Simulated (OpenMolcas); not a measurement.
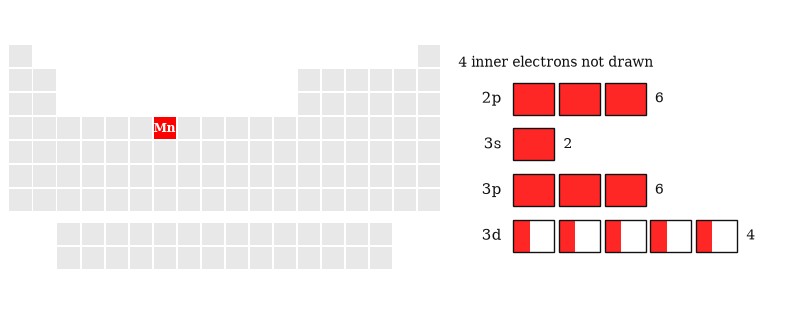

Left, the place of manganese in the periodic table; right, the outer shells of the leading configuration of the lowest level: a box for each of the 2l + 1 orbitals, shaded by the share of the shell that is filled, with the electron count at the right.

# Multiconfigurational calculation for Mn³⁺ (part 1 of 2)

Mn³⁺, among 6 point charges of −1.5 e at 1.95 Å, octahedron (Oh), whose field is part of the energies. Computed at this level: state-averaged CASSCF, active space 4 electrons in the shell 3d, basis ANO-RCC-VTZP, DKH2 scalar Hamiltonian, spin-orbit coupling by RASSI with atomic mean-field integrals (OpenMolcas).

**The input**
```
&GATEWAY
Coord
1

Mn 0.0 0.0 0.0
Basis=ANO-RCC-VTZP
Group=XYZ
NoMove
AngMom=0.0 0.0 0.0
AMFI
XField
3 Angstrom 0
1.950000 0.000000 0.000000 -1.500000
0.000000 1.950000 0.000000 -1.500000
0.000000 0.000000 1.950000 -1.500000
&SEWARD
&RASSCF
FileOrb=start.orb
Symmetry=1
Spin=5
nActEl=4 0 0
Inactive=3 6
Ras2=5 0
CIRoot=5 5 1
SDav=5
CIMx=300
Iter=120 100
PrWF=0.3
OrbListing=Nothing
MaxOrb=0
>>> COPY $Project.JobIph JOB001
&RASSCF
FileOrb=start.orb
Symmetry=1
Spin=3
nActEl=4 0 0
Inactive=3 6
Ras2=5 0
CIRoot=45 45 1
SDav=45
CIMx=300
Iter=120 100
PrWF=0.3
OrbListing=Nothing
MaxOrb=0
>>> COPY $Project.JobIph JOB002
&RASSCF
FileOrb=start.orb
Symmetry=1
Spin=1
nActEl=4 0 0
Inactive=3 6
Ras2=5 0
CIRoot=50 50 1
SDav=50
CIMx=300
Iter=120 100
PrWF=0.3
OrbListing=Nothing
MaxOrb=0
>>> COPY $Project.JobIph JOB003
&RASSI
NrOfJobIphs=3 5 45 50
1 2 3 4 5
1 2 3 4 5 6 7 8 9 10 11 12 13 14 15 16 17 18 19 20 21 22 23 24 25 26 27
28 29 30 31 32 33 34 35 36 37 38 39 40 41 42 43 44 45
1 2 3 4 5 6 7 8 9 10 11 12 13 14 15 16 17 18 19 20 21 22 23 24 25 26 27
28 29 30 31 32 33 34 35 36 37 38 39 40 41 42 43 44 45 46 47 48 49 50
IphNames
JOB001
JOB002
JOB003
EJob
SpinOrbit
DIPRint=1.0
SOCoupling=1000.0
Subsets=2
Property=9
'ANGMOM' 1 'ANGMOM' 2 'ANGMOM' 3 'MLTPL  1' 1 'MLTPL  1' 2 'MLTPL  1' 3
'AMFI' 1 'AMFI' 2 'AMFI' 3
SOProperty=3
'ANGMOM' 1 'ANGMOM' 2 'ANGMOM' 3
```

The file start.orb holds starting orbitals from an earlier step. A driver script formed the levels outside the program, from RASSI's spin-orbit matrix and the active-space energies, averaged over the components of each term or state.

Hardware: 1 CPU thread, shared host.

Launched with:
```bash
OMP_NUM_THREADS=1 MOLCAS_MEM=1689 MOLCAS_PROJECT=a pymolcas a.inp > a.log  # once for each step of the input, in one work folder
```

**Output (extracts)**
```
--- SEWARD ---
Basis set label: MN.ANO-RCC...6S5P3D2F1G.

      Electronic valence basis set:
      ------------------
      Associated Effective Charge  25.000000 au
      Associated Actual Charge     25.000000 au
      Nuclear Model: Point charge

      Shell  nPrim  nBasis  Cartesian Spherical Contaminant
         s      21       6        X
         p      15       5        X
         d      10       3                 X
         f       6       2                 X
         g       4       1                 X
                  Relativistic Douglas-Kroll-Hess integrals:
                    - DKH order of Hamiltonian: 2
                    - DKH order of Properties : 0
                  Atomic mean-field integrals
--- RASSCF ---
Wave function specifications:
      -----------------------------

      Number of closed shell electrons          18
      Number of electrons in active shells       4
      Max number of holes in RAS1 space          0
      Max nr of electrons in RAS3 space          0
      Number of inactive orbitals                9
      Number of active orbitals                  5
      Number of secondary orbitals              45
      Spin quantum number                      2.0
      State symmetry                             1
Orbital specifications:
      -----------------------

      Symmetry species                           1   2
                                                ag  au
      Frozen orbitals                            0   0
      Inactive orbitals                          3   6
      Active orbitals                            5   0
      RAS1 orbitals                              0   0
      RAS2 orbitals                              5   0
      RAS3 orbitals                              0   0
      Secondary orbitals                        22  23
      Deleted orbitals                           0   0
      Number of basis functions                 30  29
      Number of CSFs                             5
      Number of root(s) required                 5
      Iter CI   SX   CI       RASSCF       Energy    max ROT     max BLB   max BLB  Level Ln srch  Step   QN
          iter iter root      energy       change     param      element    value   shift minimum  type update
 Nr of preliminary CI iterations:   1
      Total energies have been shifted. Add                -1000.00 au
        1   1   10    0  -162.55400438    0.00E+00  -1.90E-01*   5  11 2 -3.32E-01*  0.00   0.00    SX    NO
        2   1   11    0  -162.70903527   -1.55E-01* -5.30E-02    6  12 2  2.25E-01*  0.27   0.00    SX    NO
        3   1   11    0  -162.73304529   -2.40E-02*  2.71E-02    5  11 2 -8.27E-02*  0.13   0.00    SX    NO
        4   1   10    0  -162.73701565   -3.97E-03* -1.43E-02    6  12 2  4.30E-02*  0.20   0.00    SX    NO
        5   1   10    0  -162.73803895   -1.02E-03* -4.68E-03    6  12 2 -2.03E-02*  0.17   0.68    QN   YES
        6   1    7    0  -162.73834525   -3.06E-04*  4.64E-05    6  12 2 -2.37E-04*  0.18   1.01    QN   YES
        7   1    5    0  -162.73834529   -4.89E-08*  8.15E-06    5  18 1  7.98E-06   0.18   0.98    QN   YES
        8   1    4    0  -162.73834529   -3.42E-10  -1.06E-06    4  10 2  2.01E-06   0.18   0.94    QN   YES
      Convergence after  8 iterations
        9   1    4    0  -162.73834529   -6.37E-12  -1.06E-06    3  10 1  2.52E-07   0.18   0.94    QN   YES
      Natural orbitals and occupation numbers for root  1
      sym 1:   1.000000   1.000000  -0.000000   1.000000   1.000000
      Natural orbitals and occupation numbers for root  2
      sym 1:   1.000000   1.000000   1.000000   1.000000   0.000000
      Natural orbitals and occupation numbers for root  3
      sym 1:   1.000000   1.000000   0.000000   1.000000   1.000000
::    RASSCF root number  1 Total energy:  -1162.74625735
::    RASSCF root number  2 Total energy:  -1162.74625735
::    RASSCF root number  3 Total energy:  -1162.73307059
::    RASSCF root number  4 Total energy:  -1162.73307059
::    RASSCF root number  5 Total energy:  -1162.73307059
--- RASSCF ---
Wave function specifications:
      -----------------------------

      Number of closed shell electrons          18
      Number of electrons in active shells       4
      Max number of holes in RAS1 space          0
      Max nr of electrons in RAS3 space          0
      Number of inactive orbitals                9
      Number of active orbitals                  5
      Number of secondary orbitals              45
      Spin quantum number                      1.0
      State symmetry                             1
Orbital specifications:
      -----------------------

      Symmetry species                           1   2
                                                ag  au
      Frozen orbitals                            0   0
      Inactive orbitals                          3   6
      Active orbitals                            5   0
      RAS1 orbitals                              0   0
      RAS2 orbitals                              5   0
      RAS3 orbitals                              0   0
      Secondary orbitals                        22  23
      Deleted orbitals                           0   0
      Number of basis functions                 30  29
      Number of CSFs                            45
      Number of root(s) required                45
      Iter CI   SX   CI       RASSCF       Energy    max ROT     max BLB   max BLB  Level Ln srch  Step   QN
          iter iter root      energy       change     param      element    value   shift minimum  type update
 Nr of preliminary CI iterations:   1
      Total energies have been shifted. Add                -1000.00 au
        1   1    9    0  -162.57445479    0.00E+00   1.73E-02    4  12 1 -1.69E-02*  0.17   0.00    SX    NO
        2   1   10    0  -162.57544211   -9.87E-04* -4.31E-03    6  10 2 -1.70E-02*  0.15   0.00    SX    NO
        3   1    9    0  -162.57555433   -1.12E-04* -2.52E-03    6  10 2  5.64E-03*  0.16   0.00    SX    NO
        4   1    9    0  -162.57557918   -2.49E-05*  1.14E-03    6  10 2 -3.51E-03*  0.16   0.00    SX    NO
        5   1    8    0  -162.57558538   -6.20E-06* -3.96E-04    6  10 2  1.66E-03*  0.16   0.66    QN   YES
        6   1    5    0  -162.57558755   -2.17E-06* -4.96E-06    3  11 1  1.49E-05   0.16   1.00    QN   YES
        7   1    4    0  -162.57558755   -4.43E-10  -9.00E-07    3  11 1  4.03E-06   0.16   1.24    QN   YES
      Convergence after  7 iterations
        8   1    4    0  -162.57558755   -1.96E-11  -9.00E-07    6  10 2 -9.53E-08   0.16   1.24    QN   YES
      Natural orbitals and occupation numbers for root  1
      sym 1:   0.999007   0.117140   1.597664   0.995777   0.290412
      Natural orbitals and occupation numbers for root  2
      sym 1:   0.990521   0.279849   1.002909   1.603168   0.123553
      Natural orbitals and occupation numbers for root  3
      sym 1:   0.991002   0.125664   1.002137   1.604636   0.276561
::    RASSCF root number  1 Total energy:  -1162.64501959
::    RASSCF root number  2 Total energy:  -1162.64501959
::    RASSCF root number  3 Total energy:  -1162.64501959
::    RASSCF root number  4 Total energy:  -1162.63814635
::    RASSCF root number  5 Total energy:  -1162.63814635
::    RASSCF root number  6 Total energy:  -1162.63213130
::    RASSCF root number  7 Total energy:  -1162.63213130
::    RASSCF root number  8 Total energy:  -1162.63213130
::    RASSCF root number  9 Total energy:  -1162.63212947
::    RASSCF root number 10 Total energy:  -1162.63212947
::    RASSCF root number 11 Total energy:  -1162.63212947
::    RASSCF root number 12 Total energy:  -1162.62233459
::    RASSCF root number 13 Total energy:  -1162.62105416
::    RASSCF root number 14 Total energy:  -1162.62105416
::    RASSCF root number 15 Total energy:  -1162.62105416
::    RASSCF root number 16 Total energy:  -1162.61555637
::    RASSCF root number 17 Total energy:  -1162.61555637
::    RASSCF root number 18 Total energy:  -1162.61555637
::    RASSCF root number 19 Total energy:  -1162.61293703
::    RASSCF root number 20 Total energy:  -1162.60571343
::    RASSCF root number 21 Total energy:  -1162.60571343
::    RASSCF root number 22 Total energy:  -1162.60523948
::    RASSCF root number 23 Total energy:  -1162.60523948
::    RASSCF root number 24 Total energy:  -1162.60523948
::    RASSCF root number 25 Total energy:  -1162.60295014
::    RASSCF root number 26 Total energy:  -1162.60295014
::    RASSCF root number 27 Total energy:  -1162.60295014
::    RASSCF root number 28 Total energy:  -1162.59503881
::    RASSCF root number 29 Total energy:  -1162.59503881
::    RASSCF root number 30 Total energy:  -1162.59503881
--- RASSCF ---
Wave function specifications:
      -----------------------------

      Number of closed shell electrons          18
      Number of electrons in active shells       4
      Max number of holes in RAS1 space          0
      Max nr of electrons in RAS3 space          0
      Number of inactive orbitals                9
      Number of active orbitals                  5
      Number of secondary orbitals              45
      Spin quantum number                      0.0
      State symmetry                             1
Orbital specifications:
      -----------------------

      Symmetry species                           1   2
                                                ag  au
      Frozen orbitals                            0   0
      Inactive orbitals                          3   6
      Active orbitals                            5   0
      RAS1 orbitals                              0   0
      RAS2 orbitals                              5   0
      RAS3 orbitals                              0   0
      Secondary orbitals                        22  23
      Deleted orbitals                           0   0
      Number of basis functions                 30  29
      Number of CSFs                            50
      Number of root(s) required                50
      Iter CI   SX   CI       RASSCF       Energy    max ROT     max BLB   max BLB  Level Ln srch  Step   QN
          iter iter root      energy       change     param      element    value   shift minimum  type update
 Nr of preliminary CI iterations:   1
      Total energies have been shifted. Add                -1000.00 au
        1   1    7    0  -162.49477912    0.00E+00   8.01E-03    5  14 1 -8.06E-03*  0.15   0.00    SX    NO
        2   1   10    0  -162.49502990   -2.51E-04* -1.97E-03    6  10 2 -8.59E-03*  0.14   0.00    SX    NO
        3   1    9    0  -162.49505872   -2.88E-05* -1.16E-03    6  10 2  2.99E-03*  0.15   0.00    SX    NO
        4   1    8    0  -162.49506544   -6.72E-06*  5.44E-04    6  10 2 -1.86E-03*  0.15   0.00    SX    NO
        5   1    8    0  -162.49506721   -1.77E-06*  1.92E-04    6  10 2  9.08E-04*  0.15   0.66    QN   YES
        6   1    5    0  -162.49506786   -6.55E-07* -1.78E-06    3  11 1  7.32E-06   0.15   1.00    QN   YES
        7   1    3    0  -162.49506786   -8.53E-11  -3.34E-07    3  11 1  1.80E-06   0.15   1.30    QN   YES
      Convergence after  7 iterations
        8   1    3    0  -162.49506786   -5.91E-12  -3.34E-07    6  13 2 -1.43E-07   0.15   1.30    QN   YES
      Natural orbitals and occupation numbers for root  1
      sym 1:   1.067774   0.104674   0.918552   1.603189   0.305810
      Natural orbitals and occupation numbers for root  2
      sym 1:   1.261412   0.173699   1.664079   0.742282   0.158528
      Natural orbitals and occupation numbers for root  3
      sym 1:   0.156991   1.111835   0.863061   1.699616   0.168496
::    RASSCF root number  1 Total energy:  -1162.59219107
::    RASSCF root number  2 Total energy:  -1162.59219107
::    RASSCF root number  3 Total energy:  -1162.59219107
::    RASSCF root number  4 Total energy:  -1162.59204521
::    RASSCF root number  5 Total energy:  -1162.59204521
::    RASSCF root number  6 Total energy:  -1162.58519299
::    RASSCF root number  7 Total energy:  -1162.58201203
::    RASSCF root number  8 Total energy:  -1162.58201203
::    RASSCF root number  9 Total energy:  -1162.58201203
::    RASSCF root number 10 Total energy:  -1162.58119777
::    RASSCF root number 11 Total energy:  -1162.57950757
::    RASSCF root number 12 Total energy:  -1162.57950757
::    RASSCF root number 13 Total energy:  -1162.57950757
::    RASSCF root number 14 Total energy:  -1162.57172584
::    RASSCF root number 15 Total energy:  -1162.57172584
::    RASSCF root number 16 Total energy:  -1162.57172584
::    RASSCF root number 17 Total energy:  -1162.56698208
::    RASSCF root number 18 Total energy:  -1162.56698208
::    RASSCF root number 19 Total energy:  -1162.55645039
::    RASSCF root number 20 Total energy:  -1162.55645039
::    RASSCF root number 21 Total energy:  -1162.55645039
::    RASSCF root number 22 Total energy:  -1162.55541573
::    RASSCF root number 23 Total energy:  -1162.53877184
::    RASSCF root number 24 Total energy:  -1162.53877184
::    RASSCF root number 25 Total energy:  -1162.53378373
::    RASSCF root number 26 Total energy:  -1162.52268915
::    RASSCF root number 27 Total energy:  -1162.52268915
::    RASSCF root number 28 Total energy:  -1162.52268915
::    RASSCF root number 29 Total energy:  -1162.49740491
::    RASSCF root number 30 Total energy:  -1162.49740491
```

(Continued in part 2.) Outcome of the run: converged.

Timing: the OpenMolcas run behind this took 27 s (wall time) on one thread (processor not recorded).
